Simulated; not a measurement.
# W2N3: B on a W site, part 2 of 3

Aim: put B on a W site into a supercell of W2N3, relax it, and see where its spin, its levels and any extra charge sit.

DFT PBE, scalar-relativistic, plane waves, PAW.

### Step 4. The neutral defect

File input.yaml:

```yaml
crystal:
  lattice:
    - [7.505041, -4.30584, 0.0]
    - [0.0, 8.611679, 0.0]
    - [-3.369379, 0.0, 10.160965]
  atoms:
    - { symbol: B, position: [0.2726541559, 0.4707524577, 0.1213160888], spin: 0.2 }
    - { symbol: W, position: [0.2240659895, 0.4418647164, 0.5029028849] }
    - { symbol: W, position: [0.5578040417, 0.1107136091, 0.0046633224] }
    - { symbol: W, position: [0.5566210665, 0.1086023423, 0.4998371536] }
    - { symbol: W, position: [0.8903517523, 0.7773047644, 0.0018887809] }
    - { symbol: W, position: [0.8904405311, 0.7748251499, 0.5028764791] }
    - { symbol: W, position: [0.2146234094, 0.105391973, 0.4898157497] }
    - { symbol: W, position: [0.2122515881, 0.1130072815, 0.9876340173] }
    - { symbol: W, position: [0.5474887956, 0.7720766088, 0.4895905273] }
    - { symbol: W, position: [0.5406523092, 0.7675514352, 0.9887571653] }
    - { symbol: W, position: [0.8799789092, 0.4385510113, 0.4907310784] }
    - { symbol: W, position: [0.8821248252, 0.4394498008, 0.9903248908] }
    - { symbol: W, position: [0.2235455017, 0.783367882, 0.0036241257] }
    - { symbol: W, position: [0.2236712298, 0.7788650347, 0.5012871861] }
    - { symbol: W, position: [0.5556562597, 0.4487024738, 0.0002107066] }
    - { symbol: W, position: [0.5572938893, 0.4454803314, 0.5021066646] }
    - { symbol: W, position: [0.8920844277, 0.1171474166, 0.0009402962] }
    - { symbol: W, position: [0.8906793814, 0.112238371, 0.5023542514] }
    - { symbol: W, position: [0.0019352657, 0.502837031, 0.262645541] }
    - { symbol: W, position: [0.0192151514, 0.500636726, 0.7695304526] }
    - { symbol: W, position: [0.3355763029, 0.1671061622, 0.2603670086] }
    - { symbol: W, position: [0.340449823, 0.1679345399, 0.7604700276] }
    - { symbol: W, position: [0.6771470395, 0.8370650114, 0.2609712851] }
    - { symbol: W, position: [0.6694845162, 0.8358360461, 0.7598640752] }
    - { symbol: "N", position: [0.2703368158, 0.6329727204, 0.3726304339] }
    - { symbol: "N", position: [0.2717162471, 0.6409241979, 0.868292578], spin: 0.2 }
    - { symbol: "N", position: [0.6028215525, 0.301408957, 0.3704566639] }
    - { symbol: "N", position: [0.605925637, 0.3016691589, 0.874757005] }
    - { symbol: "N", position: [0.9385670693, 0.9678046039, 0.372335779] }
    - { symbol: "N", position: [0.9380942458, 0.9717691573, 0.8721282331] }
    - { symbol: "N", position: [0.2777709146, 0.3061197276, 0.3721462136] }
    - { symbol: "N", position: [0.286139492, 0.3018197251, 0.8674332359], spin: 0.2 }
    - { symbol: "N", position: [0.6118274697, 0.9714371966, 0.3702819713] }
    - { symbol: "N", position: [0.6116137017, 0.9723573833, 0.8743816314] }
    - { symbol: "N", position: [0.9429836028, 0.6389546932, 0.3710088017] }
    - { symbol: "N", position: [0.9504970704, 0.6406153133, 0.8737523118] }
    - { symbol: "N", position: [0.2768318259, 0.9691837697, 0.3687213067] }
    - { symbol: "N", position: [0.2808154333, 0.9742780389, 0.8740018227] }
    - { symbol: "N", position: [0.6127519042, 0.637460041, 0.3719525385] }
    - { symbol: "N", position: [0.60951346, 0.6357758797, 0.8718176272] }
    - { symbol: "N", position: [0.9456874615, 0.3035312881, 0.3722768757] }
    - { symbol: "N", position: [0.9390073668, 0.3033300737, 0.8714648343], spin: 0.2 }
    - { symbol: "N", position: [0.0523855993, 0.6834985431, 0.1231967668] }
    - { symbol: "N", position: [0.0497770436, 0.6816657095, 0.6214150737] }
    - { symbol: "N", position: [0.3660068786, 0.3622491354, 0.122199674], spin: 0.2 }
    - { symbol: "N", position: [0.3849038502, 0.3486173402, 0.6233376475] }
    - { symbol: "N", position: [0.7140334934, 0.0132442335, 0.1240752763] }
    - { symbol: "N", position: [0.7162151855, 0.0153747396, 0.6226345688] }
    - { symbol: "N", position: [0.0607445727, 0.0336177085, 0.122199597] }
    - { symbol: "N", position: [0.0635637279, 0.0294514945, 0.6239802848] }
    - { symbol: "N", position: [0.3802670773, 0.6708509808, 0.1212782838], spin: 0.2 }
    - { symbol: "N", position: [0.3961322928, 0.6975566255, 0.623673231] }
    - { symbol: "N", position: [0.7309765998, 0.3641064944, 0.1254470901] }
    - { symbol: "N", position: [0.7259792667, 0.3610176862, 0.6209800419] }
    - { symbol: "N", position: [0.0714292458, 0.3781724108, 0.1238050086], spin: 0.2 }
    - { symbol: "N", position: [0.0510086596, 0.3649934257, 0.6245717825] }
    - { symbol: "N", position: [0.3829324071, 0.0371869307, 0.1238127966] }
    - { symbol: "N", position: [0.3848185612, 0.0303130288, 0.61996323] }
    - { symbol: "N", position: [0.7155887623, 0.6989998628, 0.122492921] }
    - { symbol: "N", position: [0.7170571485, 0.6990210762, 0.6237824053] }
magnetization:
  spin_polarized: true
basis:
  ecutwfc: 420
  fft_grid_basis: typed
kpoints:
  mp_grid: { grid: [2, 2, 1] }
hamiltonian:
  xc: pbe
  pseudopotentials: { kind: paw }
scf:
  occupations: { method: gaussian, width: 0.05 }
output:
  forces: true
  stress: false
  eigenvalues: true
  bader: true
  write_density: true
  volumetric_format: npy
  populations: true
```

Launch:

```sh
dft run input.yaml --threads 8 --pin off --max-ram 16384MiB --backend cpu --events-out ev --progress --plain --runs-dir out
```

The program printed:

```text
Warning: RAYON_NUM_THREADS=8 ignored (pool sized by the plan → 8); use --threads N
[... 10 set-up lines as earlier in the session ...]
Crystal: 60 atoms, lattice volume = 656.713 Å³
Basis set: ecut = 420 eV, 12829 PW (Γ), exchange–correlation on 120×120×144 points (8 copies of the dense FFT grid, shifted against one another)
Bands: 314, of which v1, the nominal top of the filled ones, is band 253 counted from 1 (252 counted from 0)
[... 2 set-up lines as earlier in the session ...]
Magnetic group: BNS 1.1 (UNI 1), of the structure as read, at distance tolerance 8.7e-5 Å
k-points: 4
[... 7 set-up lines as earlier in the session ...]
Initial density: superposition of atomic densities (chi_scale 0.1, normalization cell, long waves kept (reshape's long-wave potential 0.06 eV rms))
Starting moments: Σ|m| = 1.4 μB on 7 of 60 sites
[... 2 set-up lines as earlier in the session ...]
SCF iter   1: F=—  HF=-252864.344073 eV  |F-HF|=—  |Δ(HF+E_count)|=         —  Δρ=7.68e-2 (↑7.57e-2 ↓7.68e-2)  dr2=1.90e2  dr2_m=1.22e-1  M=0.035 μB ∫|m|=0.155 μB  β_m=0.30  ethr=3.10e-3  ⟨swp⟩=6.0  Hψ=9260  notcnv=0  defer=164
Mixer restart at iter 1: flushing history
preconditioner: auto → Resta (q_TF=auto, 2.611 Å⁻¹)  ε∞=6.8  [insulator: Δε(μ)=0.103 eV  Ē_g=10.788 eV  σ=0.050 eV  W_gap=0.85  n_scr=204 (ndim 8)  ℏωp=26.0 eV  f_vac=0.001  D(μ)=3.80/eV (n_scr^D=14)  ε∞_Penn≈6.8]
spin=Collinear: Resta preconditioning applied to the charge; magnetization (m = ρ↑ − ρ↓) channel mixes plain (no charge-response kernel on spin).
SCF iter   2: F=—  HF=-252842.981983 eV  |F-HF|=—  |Δ(HF+E_count)|=    2.14e1  Δρ=3.40e-2 (↑3.26e-2 ↓3.40e-2)  dr2=3.26e1  dr2_m=6.28e-2  M=0.024 μB ∫|m|=0.134 μB  β_m=0.39  ethr=3.10e-3  ⟨swp⟩=3.0  Hψ=4285  notcnv=0  defer=432
[... 12 lines left out ...]
SCF iter  15: F=—  HF=-252854.639708 eV  |F-HF|=—  |Δ(HF+E_count)|=   4.95e-8  Δρ=1.36e-6 (↑1.36e-6 ↓1.16e-6)  dr2=5.95e-8  dr2_m=1.39e-9  M=0.000 μB ∫|m|=0.000 μB  β_m=0.74  ethr=1.98e-11  ⟨swp⟩=11.2  Hψ=13402  notcnv=0
SCF iter  16: F=—  HF=-252854.639708 eV  |F-HF|=—  |Δ(HF+E_count)|=   1.94e-8  Δρ=1.03e-6 (↑7.99e-7 ↓1.03e-6)  dr2=6.19e-8  dr2_m=6.89e-10  M=0.000 μB ∫|m|=0.000 μB  β_m=0.62  ethr=1.18e-11  ⟨swp⟩=3.0  Hψ=5562  notcnv=0
SCF iter  17: F=-252854.639708 eV  HF=-252854.639708 eV  |F-HF|=3.20e-10  |Δ(HF+E_count)|=   1.69e-9  Δρ=4.12e-7 (↑4.12e-7 ↓3.84e-7)  dr2=2.21e-9  dr2_m=4.99e-10  M=0.000 μB ∫|m|=0.000 μB  ethr=1.18e-11  ⟨swp⟩=2.5  Hψ=4548  notcnv=0
SCF 1 converged in 17 iterations: F = -252854.639708 eV  dr2 = 2.21e-9
WARN: the starting moments were not kept: the SCF closed with an absolute magnetisation of 2.9e-4 μB, where they sum to 1.4 μB in size (7 sites). That is at most 0.1 of that sum. Measured as dr2_m measures the in/out step, that magnetisation stands 3.5e-9 eV from none, at or under the dr2_threshold of 1.0e-7 eV: it is no larger than a step whose dr2_m would equal this threshold. The system may hold no moment; this SCF shows only that its start led to no more than that. To try another start: raise the starting moments (crystal.atoms[].spin, magnetization.per_species, magnetization.initial_magnetization, or on a non-collinear deck that types none of these the spinor_matrix: blocks that start its atoms; where the total moment is fixed, keep their sum and leave initial_magnetization as it is; typed ones take the place of any that the run laid by itself, positive ones on a crystal's lanthanoids without a Hubbard term where scf.initial_density.shell_occupations: [] is typed) or, if the notice of its spin-set hold's release reads "site moments contracting" or "site moments show no strong build", lengthen the hold (scf.mixing.spin_hold: { on: { confirm: 4 } }). Each may lead to a state that holds a moment. A second SCF, from the converged charge density, with the starting moments and any scf.initial_density.shell_occupations laid on it anew, would have followed, and was not run: the deck does not ask for one (magnetization.retry_lost_moments is false, the default). To let it run, set magnetization.retry_lost_moments: true and run the deck again, where that key's refused combinations let it; where memory then withholds it, that run's warning says so.
SCF converged after 17 iterations
Magnetization: 0.0002 μB (252.5001 up, 252.4999 down)
Absolute magnetization: 0.0003 μB (∫|ρ↑−ρ↓|, with the PAW one-centre terms)
Spin contamination: 0.0000 ħ² per cell (⟨S²⟩ above its minimum at these occupations)
Per-site moments (μB) at R_I (Å): [(3.8558023943903217e-7, 0.6173230713429807), (1.4796247274923021e-6, 0.8629345787751912), (4.173656932927224e-6, 0.8605066838541888), (6.088726142525708e-7, 0.8599682832147281), (1.7670457952268382e-6, 0.8680969558562928), (-5.060642679659726e-10, 0.855396062464479), (1.312627420997053e-7, 0.8487747890808991), (1.867236279437601e-5, 0.8375749003308541), (-1.0226583793128251e-7, 0.8508727778738447), (1.7193430957971579e-6, 0.8355475867500197), (-2.1219461423444268e-7, 0.8548215410121278), (-4.232020892201059e-6, 0.8404780171499231), (-5.3726603331766956e-6, 0.8592269632591756), (-7.46622851111258e-7, 0.8528717882165814), (3.05996688449564e-6, 0.8557936735332927), (-4.1624771804680645e-8, 0.8574847150413025), (2.3631333991801644e-5, 0.8569713040467172), (3.62615478796252e-8, 0.8630714128584543), (6.402144140978043e-7, 0.8144228098346296), (-1.5500666217244685e-6, 0.7675527314804572), (2.3154308937496102e-6, 0.817099431627049), (-1.1178216294471895e-6, 0.7928544448981744), (2.0872215653135965e-6, 0.8039192766276853), (8.746354740097659e-6, 0.8232835111283895), (1.9712740562012397e-7, 0.8200531931029971), (1.1230979565890399e-5, 0.7675527314804572), (2.756420255698494e-7, 0.817099431627049), (1.6752196801075083e-7, 0.8179703807316085), (-6.480603757468701e-7, 0.8039192766276853), (-3.0902455476253824e-6, 0.8232835111283895), (-5.475079081445779e-7, 0.8288975559666727), (1.435490248088479e-5, 0.7928544448981744), (7.235523312822504e-7, 0.8290952757448218), (-2.0111596511521184e-6, 0.8308472221646278), (-6.2618837813372894e-9, 0.8144228098346296), (1.4136943473921875e-6, 0.8379942860743391), (1.7437013333565553e-6, 0.8217554711939894), (-2.9413238085685303e-7, 0.8260875863200133), (2.1632252999094573e-7, 0.833706392618722), (1.0653538004164786e-6, 0.8376486197891858), (-2.560037803597178e-7, 0.8291748828042929), (4.71428071973493e-6, 0.8040382298226949), (1.4511332182584477e-6, 0.8592269632591756), (7.96123928161872e-7, 0.855396062464479), (7.161138982529347e-7, 0.6218541726773221), (1.2824613976827478e-8, 0.8629345787751912), (9.138049038029945e-7, 0.8578430785070283), (-3.4781041629562145e-7, 0.8623130341021648), (1.6632800148899089e-6, 0.8596023927098825), (6.614022686213317e-7, 0.8626157708220427), (2.593811806412956e-7, 0.6173230713429807), (2.1582881265696738e-7, 0.8630116777371837), (-7.697243550565861e-7, 0.8619788249363985), (4.075453514873733e-7, 0.8548215410121278), (-5.649144374269668e-7, 0.6271535640390103), (-2.3345636077496496e-8, 0.8630714128584543), (-2.0033127916640606e-6, 0.8593371430201671), (2.5911969426778656e-7, 0.8528717882165814), (1.0307945247719115e-6, 0.8570498550972918), (3.6973544671314676e-7, 0.8632949107941051)]
Free energy (F): -252854.639708 eV
Harris-Foulkes:  -252854.639708 eV  (|F-HF|=3.20e-10)
Internal energy: -252854.627669 eV  (E = F + TS)
E sigma→0 (E₀):  -252854.633688 eV
Entropy (-TS):   -0.012039 eV (-0.201 meV/atom)
Fermi energy:    15.829186 eV
--- Per-component energies (eV) ---
  E_band       = -3028.893423
  E_kinetic    = 15104.849016
  E_local      = -28827.397875  (includes V_loc(G=0)·N_el)
  E_nonlocal   = 1627.508563
  E_hartree    = 10444.813210
  E_xc         = -8335.827397
  E_vxc        = -8280.348576  (∫ρ·V_xc dr)
  E_paw        = -201578.329742  (= ΣΔE_a)
  E_vpaw       = -3543.134125  (= ΣTr[D̂ρ^β])
  E_aug_tail   = 0.002339  (compensation charges beyond the density's cutoff)
  E_ewald      = -41290.245782
  E_smearing   = -0.012039  (= −TS)
  E_closure    = -0.000000  (closes the sum)
  Σ components = -252854.639708   (vs F -252854.639708, Δ=0.00e0)
--- Forces (eV/Å), atoms counted from 1 ---
  atom   1  B      0.00282262    -0.00136018     0.00417258
  atom   2  W     -0.00015701    -0.00058694    -0.00094586
  atom   3  W      0.00635865     0.00169613     0.00328918
  atom   4  W      0.00023380    -0.00018499    -0.00390366
  atom   5  W     -0.00131046    -0.00664613     0.00050963
  atom   6  W      0.00529995     0.00000820    -0.00105352
  atom   7  W     -0.00367468     0.00159049    -0.00555663
  atom   8  W      0.00568420     0.00688969     0.00173257
  atom   9  W     -0.00908060    -0.00119552     0.00580114
  atom  10  W     -0.01570107    -0.00706297     0.00635483
  atom  11  W      0.00687156    -0.00857914    -0.01385014
  atom  12  W     -0.02341096     0.00352455    -0.01044374
  atom  13  W      0.00886396     0.02284354     0.01883977
  atom  14  W     -0.00020548    -0.00050760    -0.00070699
  atom  15  W     -0.01249796     0.00344721    -0.01021558
  atom  16  W     -0.00062952     0.00445031     0.00043516
  atom  17  W      0.00040348    -0.00091438     0.00305962
  atom  18  W      0.00510673     0.00446321     0.00056278
  atom  19  W      0.01579857    -0.00403773     0.00792054
  atom  20  W      0.00480560     0.00017735     0.01049177
  atom  21  W     -0.00149434    -0.01541622    -0.00461309
  atom  22  W      0.00342828    -0.00320996     0.00155973
  atom  23  W     -0.00813420     0.00496345    -0.00687621
  atom  24  W      0.00567461     0.00193563    -0.00095877
  atom  25  N     -0.00630031     0.00102622    -0.00124082
  atom  26  N     -0.00420750    -0.00545460    -0.01616785
  atom  27  N     -0.00109189    -0.00435630    -0.00140575
  atom  28  N      0.00307207    -0.00652831    -0.00755732
  atom  29  N      0.00419088     0.00256591     0.00109571
  atom  30  N     -0.00039379     0.00543418     0.00042225
  atom  31  N     -0.00311442    -0.00008344    -0.00042875
  atom  32  N     -0.00322800     0.00083175     0.00590099
  atom  33  N      0.00106820     0.00079250    -0.00015147
  atom  34  N      0.00054397    -0.00138275     0.00816278
  atom  35  N      0.00169568    -0.00246328    -0.00177541
  atom  36  N     -0.01043627     0.00272520    -0.00182764
  atom  37  N     -0.00212695     0.00199790     0.00657302
  atom  38  N     -0.00158884    -0.00263329     0.01361273
  atom  39  N      0.00304530     0.00004514     0.00034195
  atom  40  N     -0.00013485    -0.00390598     0.00293727
  atom  41  N      0.00182369     0.00207417    -0.00520092
  atom  42  N     -0.00484888    -0.01599559     0.00685494
  atom  43  N      0.00286692    -0.00108985     0.00896560
  atom  44  N     -0.00002733    -0.00123847    -0.00485089
  atom  45  N      0.01969885     0.00019105     0.00921279
  atom  46  N      0.00366538     0.00321401     0.00267429
  atom  47  N      0.00427182     0.00122651     0.00301495
  atom  48  N     -0.00007559    -0.00369828    -0.00354578
  atom  49  N     -0.00051128    -0.00561437     0.00507887
  atom  50  N     -0.00081856    -0.00285929     0.00248115
  atom  51  N     -0.00481423     0.00594620    -0.00911290
  atom  52  N      0.00563387     0.00154691    -0.00309413
  atom  53  N     -0.00396970     0.00187716    -0.00116804
  atom  54  N      0.00131436    -0.00064168     0.00499964
  atom  55  N      0.00579217     0.02127960    -0.01410319
  atom  56  N      0.00080038     0.00027471    -0.00119250
  atom  57  N     -0.00417296     0.00031636    -0.01323082
  atom  58  N     -0.00372007    -0.00513865     0.00008013
  atom  59  N      0.00036539     0.00358803    -0.00222558
  atom  60  N      0.00067032    -0.00015184     0.00023525
  max |Σ_I F_I| component: 3.04e-5 eV/Å
--- Band table (eV; the first three rows and the last of 8) ---
[... 4 lines left out ...]
--- Löwdin populations: 60 sites ---
  site symbol       q [e]    m [muB]
     0      B      2.6839     0.0000
     1      W     12.9982     0.0000
     2      W     13.0030     0.0000
     3      W     12.9940     0.0000
     4      W     13.0013     0.0000
     5      W     12.9933     0.0000
     6      W     13.0383     0.0000
     7      W     12.9621     0.0000
     8      W     13.0326    -0.0000
     9      W     12.9839     0.0000
    10      W     13.0333    -0.0000
    11      W     12.9704    -0.0000
    12      W     12.9112    -0.0000
    13      W     12.9970    -0.0000
    14      W     12.9500     0.0000
    15      W     12.9942    -0.0000
    16      W     12.9397     0.0000
    17      W     12.9979     0.0000
    18      W     12.6278     0.0000
    19      W     12.6199    -0.0000
    20      W     12.6218     0.0000
    21      W     12.5998    -0.0000
    22      W     12.6222     0.0000
    23      W     12.6393     0.0000
    24      N      5.6233     0.0000
    25      N      5.5724     0.0000
    26      N      5.6164     0.0000
    27      N      5.6071    -0.0000
    28      N      5.6001    -0.0000
    29      N      5.6018    -0.0000
    30      N      5.6261    -0.0000
    31      N      5.5832     0.0000
    32      N      5.6271     0.0000
    33      N      5.6153    -0.0000
    34      N      5.6050     0.0000
    35      N      5.6113     0.0000
    36      N      5.6145     0.0000
    37      N      5.6189    -0.0000
    38      N      5.6341     0.0000
    39      N      5.6021     0.0000
    40      N      5.6215    -0.0000
    41      N      5.5956     0.0000
    42      N      5.6869     0.0000
    43      N      5.6892     0.0000
    44      N      5.6221     0.0000
    45      N      5.6787     0.0000
    46      N      5.6898     0.0000
    47      N      5.6720    -0.0000
    48      N      5.6923     0.0000
    49      N      5.6857     0.0000
    50      N      5.6270     0.0000
    51      N      5.6790     0.0000
    52      N      5.6976    -0.0000
    53      N      5.7014     0.0000
    54      N      5.6194    -0.0000
    55      N      5.6799    -0.0000
    56      N      5.6804    -0.0000
    57      N      5.6905     0.0000
    58      N      5.6830     0.0000
    59      N      5.6776     0.0000
  spilling = 0.005261 (of n_electrons = 505.000000)
--- Bader charges: 60 sites ---
  site symbol  charge [e]  shift [e]    m [muB]
     0      B      2.1815     0.0005     0.0000
     1      W      1.8411     0.0015     0.0000
     2      W      1.8612     0.0014     0.0000
     3      W      1.8512     0.0014     0.0000
     4      W      1.8177     0.0018     0.0000
     5      W      1.8521     0.0014     0.0000
     6      W      1.7949     0.0009     0.0000
     7      W      1.8897     0.0008     0.0001
     8      W      1.8042     0.0009     0.0000
     9      W      1.8633     0.0009     0.0000
    10      W      1.8150     0.0009     0.0000
    11      W      1.8723     0.0008     0.0000
    12      W      1.9133     0.0015     0.0000
    13      W      1.8436     0.0014     0.0000
    14      W      1.8875     0.0014     0.0000
    15      W      1.8539     0.0014     0.0000
    16      W      1.8979     0.0015     0.0001
    17      W      1.8338     0.0016     0.0000
    18      W      2.4194     0.0009     0.0000
    19      W      2.4584     0.0024     0.0000
    20      W      2.4268     0.0008     0.0000
    21      W      2.4663     0.0018     0.0000
    22      W      2.4230     0.0011     0.0000
    23      W      2.4176     0.0004     0.0000
    24      N     -1.3371     0.0001     0.0000
    25      N     -1.2121     0.0020     0.0000
    26      N     -1.3252     0.0001     0.0000
    27      N     -1.3201     0.0001     0.0000
    28      N     -1.3238     0.0004     0.0000
    29      N     -1.3240     0.0000     0.0000
    30      N     -1.3291     0.0004     0.0000
    31      N     -1.2038     0.0016     0.0000
    32      N     -1.3218     0.0004     0.0000
    33      N     -1.3144     0.0004     0.0000
    34      N     -1.3124     0.0001     0.0000
    35      N     -1.3137     0.0004     0.0000
    36      N     -1.3114     0.0003     0.0000
    37      N     -1.3162     0.0003     0.0000
    38      N     -1.3327     0.0005     0.0000
    39      N     -1.3129     0.0004     0.0000
    40      N     -1.3196     0.0004     0.0000
    41      N     -1.2099     0.0011     0.0000
    42      N     -1.3317     0.0008     0.0000
    43      N     -1.3175     0.0008     0.0000
    44      N     -1.6494     0.0013     0.0000
    45      N     -1.3229     0.0008     0.0000
    46      N     -1.3294     0.0009     0.0000
    47      N     -1.3184     0.0008     0.0000
    48      N     -1.3337     0.0009     0.0000
    49      N     -1.3211     0.0009     0.0000
    50      N     -1.6607     0.0013     0.0000
    51      N     -1.3206     0.0008     0.0000
    52      N     -1.3362     0.0009     0.0000
    53      N     -1.3144     0.0007     0.0000
    54      N     -1.6419     0.0012     0.0000
    55      N     -1.3310     0.0008     0.0000
    56      N     -1.3346     0.0008     0.0000
    57      N     -1.3282     0.0007     0.0000
    58      N     -1.3362     0.0008     0.0000
    59      N     -1.3176     0.0009     0.0000
  estimated error of the sums over rays = 7.6e-4 e
```

Run time: 4.3 min. Hardware: 8 threads of Arm Neoverse N1, shared host; peak memory 6 GiB.

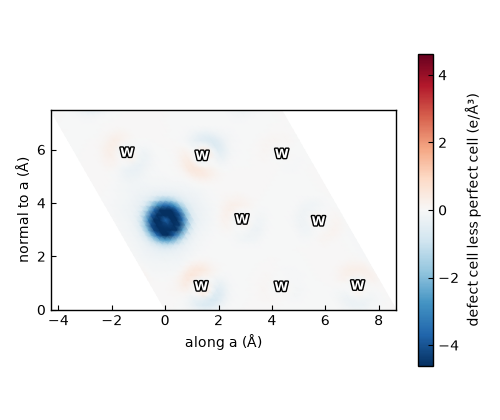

Density of the defect cell less that of the perfect one in a lattice plane of the grid's cell (edges 8.65 and 8.61 Å, at 0.000 of the third edge), which holds W; moved atoms show as pairs of gain and loss.

(Continued in part 3 of 3.)
